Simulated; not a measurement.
# C2H4BNO: reading failed and doubtful runs

3 inputs were typed for C2H4BNO. Each is run as it stands; the log then has to tell whether the result can be used.

Computed with an electronic-structure code, Gaussian basis. Level: the settings change from run to run.

### Step 1. The molecule

The geometry comes from an earlier relaxation with PBE0-D4 in a triple-zeta def2 set; it is a stationary point, not always the lowest conformer.

9 atoms, charge 0, spin multiplicity 1.

Atoms are counted from 1 here; the program's logs count them from 0.

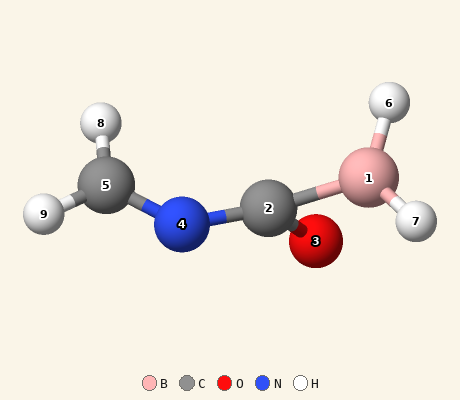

The geometry (boron pink, carbon grey, oxygen red, nitrogen blue, hydrogen white); atoms are numbered from 1 in the order of the file.

Coordinates:

```
B     1.01122    0.87602   -1.25609
C     0.33827   -0.12194   -0.30457
O     0.35898   -0.63414   -1.45573
N    -0.02845   -0.67687    0.82046
C    -1.07093   -0.69657    1.51935
H     0.32858    1.74674   -1.70940
H     2.20390    0.88703   -1.31178
H    -1.99454   -0.20560    1.20869
H    -1.05864   -1.22088    2.47198
```

### Step 2. Try 1

in.yaml reads:

```yaml
crystal:
  periodic: [false, false, false]
  atoms:
    - {symbol: B, position_ang: [1.264027, 1.095030, -1.570109]}
    - {symbol: C, position_ang: [0.422841, -0.152427, -0.380713]}
    - {symbol: O, position_ang: [0.448723, -0.792678, -1.819662]}
    - {symbol: N, position_ang: [-0.035560, -0.846081, 1.025572]}
    - {symbol: C, position_ang: [-1.338660, -0.870711, 1.899185]}
    - {symbol: H, position_ang: [0.410730, 2.183421, -2.136754]}
    - {symbol: H, position_ang: [2.754881, 1.108792, -1.639729]}
    - {symbol: H, position_ang: [-2.493178, -0.256996, 1.510861]}
    - {symbol: H, position_ang: [-1.323303, -1.526098, 3.089975]}
basis:
  gaussian: {orbitals: def2-mTZVPP}
hamiltonian: {xc: {name: HF}}
correlation: {method: mp2, frozen_orbitals: {B: 9}}
accuracy: high
```

Run with:

```bash
dft run in.yaml --threads 2 --pin off --events-out ev --progress --plain --max-ram 4352MiB
```

Standard output:

```text
Functional definition: HF
  name "HF"
  cite "Fock, Z. Phys. 61, 126 (1930) doi:10.1007/BF01340294"
  parent pbe
  exchange = exact_x
  correlation = 0
Error: "frozen_orbitals" has no count for C
```

Run time: 0.05 s. Hardware: 2 threads of Arm Neoverse V2, shared host.

**Diagnosis.** Refused before any calculation. Frozen orbitals are typed for one element alone, and the program wants a count for each. Its coordinates are also moved off the relaxed structure. Cure: leave frozen_orbitals out, or give every element a count that its core really has.

### Step 3. Try 2

in.yaml reads:

```yaml
crystal:
  periodic: [false, false, false]
  atoms:
    - {symbol: B, position_ang: [0.998802, 0.837372, -1.287546]}
    - {symbol: C, position_ang: [0.442932, -0.126526, -0.276431]}
    - {symbol: O, position_ang: [0.336165, -0.657631, -1.450540]}
    - {symbol: N, position_ang: [0.033021, -0.557355, 0.796623]}
    - {symbol: C, position_ang: [-1.085683, -0.652411, 1.523907]}
    - {symbol: H, position_ang: [0.257044, 1.808089, -1.823487]}
    - {symbol: H, position_ang: [2.297738, 0.889607, -1.256338]}
    - {symbol: H, position_ang: [-2.031503, -0.058837, 1.048505]}
    - {symbol: H, position_ang: [-1.067532, -1.277144, 2.439938]}
basis:
  gaussian: {orbitals: 6-31G}
hamiltonian: {xc: {name: SPW92}}
relax: {f_tol: 0.0001, max_steps: 3}
output: {forces: true}
```

Same command.

Standard output:

```text
Functional definition: SPW92
  name "SPW92"
  cite "Dirac, Proc. Camb. Phil. Soc. 26, 376 (1930) doi:10.1017/S0305004100016108"
  cite "Slater, Phys. Rev. 81, 385 (1951) doi:10.1103/PhysRev.81.385"
  cite "Perdew & Wang, Phys. Rev. B 45, 13244 (1992) doi:10.1103/PhysRevB.45.13244"
  exchange = slater_x
  correlation = pw_c
783 factors; integrals over basis functions are off by at most 2.5e-4 eV
mean field evaluation 1: about -6288.2504 eV, gradient 4.7e1 eV
mean field evaluation 2: about -6267.2514 eV, gradient 1.0e2 eV
mean field evaluation 4: about -6293.0278 eV, gradient 1.3e1 eV
mean field evaluation 8: about -6293.3957 eV, gradient 9.9e-2 eV
mean field evaluation 16: about -6293.3839 eV, gradient 5.4e-5 eV
mean field -6293.38387439 eV, -231.2775915749 hartree, gradient 5.4e-5 eV, S^2 0.000000; 0 other end points of the search recorded, 0 dependent functions left out
the calculation of the forces begins
reference -6293.38389793 eV, -231.2775924402 hartree; 18, 18 occupied and 35, 35 virtual orbitals, 783 factors
relax step   1: F+E_penalty+E_count = -6293.38387439 eV  Δ(F+E_penalty+E_count) = +0.000e0 eV  max|allowed force component| = 5.599e0 eV/Å  Δτ_max = 0.0000 Å  (26 SCF iters, accepted)
these checks for a lower state are left out or cut short: starts, cluster_reference, orbital_swaps, neighbouring_geometries, increment
783 factors; integrals over basis functions are off by at most 2.3e-4 eV
mean field -6294.14154673 eV, -231.3054355201 hartree, gradient 2.2e-5 eV, S^2 0.000000; 0 other end points of the search recorded, 0 dependent functions left out
the calculation of the forces begins
reference -6294.14156966 eV, -231.3054363626 hartree; 18, 18 occupied and 35, 35 virtual orbitals, 783 factors
relax step   2: F+E_penalty+E_count = -6294.14154673 eV  Δ(F+E_penalty+E_count) = -7.577e-1 eV  max|allowed force component| = 1.584e0 eV/Å  Δτ_max = 0.1596 Å  (35 SCF iters, accepted)
these checks for a lower state are left out or cut short: starts, cluster_reference, orbital_swaps, neighbouring_geometries, increment
783 factors; integrals over basis functions are off by at most 2.2e-4 eV
mean field -6294.20881849 eV, -231.3079077115 hartree, gradient 1.6e-5 eV, S^2 0.000000; 0 other end points of the search recorded, 0 dependent functions left out
the calculation of the forces begins
reference -6294.20884126 eV, -231.3079085482 hartree; 18, 18 occupied and 35, 35 virtual orbitals, 783 factors
relax step   3: F+E_penalty+E_count = -6294.20881849 eV  Δ(F+E_penalty+E_count) = -6.727e-2 eV  max|allowed force component| = 1.397e0 eV/Å  Δτ_max = 0.1323 Å  (30 SCF iters, accepted)
Error: geometry relaxation did not converge after 3 steps: max|allowed force component| = 1.40e0 eV/Å (threshold 1.0e-4). Raise `relax.max_steps` over both its present limit and 3, loosen `relax.f_tol`, or start from a geometry closer to equilibrium. Where this run's directory can be resumed (`checkpoint.write`), a resume goes on for up to `relax.max_steps` more
```

It took 2.5 s on 2 threads of Arm Neoverse V2, shared host.

What is wrong: It stopped unconverged. The relaxation is allowed too few steps for its threshold. The start was also shaken off the relaxed geometry, so there is far to go. Cure: raise relax.max_steps.

### Step 4. Try 3

in.yaml reads:

```yaml
crystal:
  periodic: [false, false, false]
  atoms:
    - {symbol: B, position_ang: [1.001932, 0.881428, -1.225012]}
    - {symbol: C, position_ang: [0.339677, -0.151260, -0.294587]}
    - {symbol: O, position_ang: [0.407046, -0.624652, -1.438296]}
    - {symbol: N, position_ang: [-0.033356, -0.738294, 0.741018]}
    - {symbol: C, position_ang: [-1.078174, -0.709883, 1.506553]}
    - {symbol: H, position_ang: [0.347515, 1.768830, -1.716338]}
    - {symbol: H, position_ang: [2.172316, 0.903742, -1.438778]}
    - {symbol: H, position_ang: [-1.948061, -0.189078, 1.207822]}
    - {symbol: H, position_ang: [-1.036443, -1.252221, 2.417727]}
basis:
  gaussian: {orbitals: 6-31G, fitting: {mean_field: def2-universal-jkfit}}
hamiltonian: {xc: {name: B3LYP-D3}}
output: {forces: true}
```

Launched as before.

Standard output:

```text
Error: YAML parse error: error: line 15 column 19: hamiltonian.xc: no functional is named "B3LYP-D3"; the names, which are not case-sensitive, are SVWN5, SPW92, PBE, PBE0, PBEsol, revPBE, revPBE0, RPBE, rPW86-PBE, HSE06, wPBEh, LC-wPBE, HISS, HF, BLYP, B3LYP, B3LYP5, BHLYP, CAM-B3LYP, r2SCAN, r2SCANh, r2SCAN0, r2SCAN50, B97, wB97, wB97X, wB97X-V, B97M-V, wB97M-V, B2PLYP, B2GP-PLYP, PBE0-DH, PBE-QIDH
  --> <input>:15:19
   |
13 | basis:
14 |   gaussian: {orbitals: 6-31G, fitting: {mean_field: def2-universal-jkfit}}
15 | hamiltonian: {xc: {name: B3LYP-D3}}
   |                   ^ hamiltonian.xc: no functional is named "B3LYP-D3"; the names, which are not case-sensitive, are SVWN5, SPW92, PBE, PBE0, PBEsol, revPBE, revPBE0, RPBE, rPW86-PBE, HSE06, wPBEh, LC-wPBE, HISS, HF, BLYP, B3LYP, B3LYP5, BHLYP, CAM-B3LYP, r2SCAN, r2SCANh, r2SCAN0, r2SCAN50, B97, wB97, wB97X, wB97X-V, B97M-V, wB97M-V, B2PLYP, B2GP-PLYP, PBE0-DH, PBE-QIDH
16 | output: {forces: true}
   |
```

Run time: 0.05 s. Hardware: 2 threads of Arm Neoverse V2, shared host.

Diagnosis: Refused before any calculation. The method's name isn't one that the program takes here. Its coordinates are also moved off the relaxed structure. To mend it, name a functional that the program knows.

### Step 5. How the tries ended

```csv
try,level,ended,cause,time
1,MP2/def2-mTZVPP,refused,"frozen orbitals are typed for one element alone, and the program wants a count for each",0.05 s
2,SPW92/6-31G,not converged,the relaxation is allowed too few steps for its threshold,2.5 s
3,B3LYP-D3/6-31G,refused,the method's name isn't one that the program takes here,0.05 s
```

In words: 2 refused, 1 not converged. A refusal costs next to no computing time.
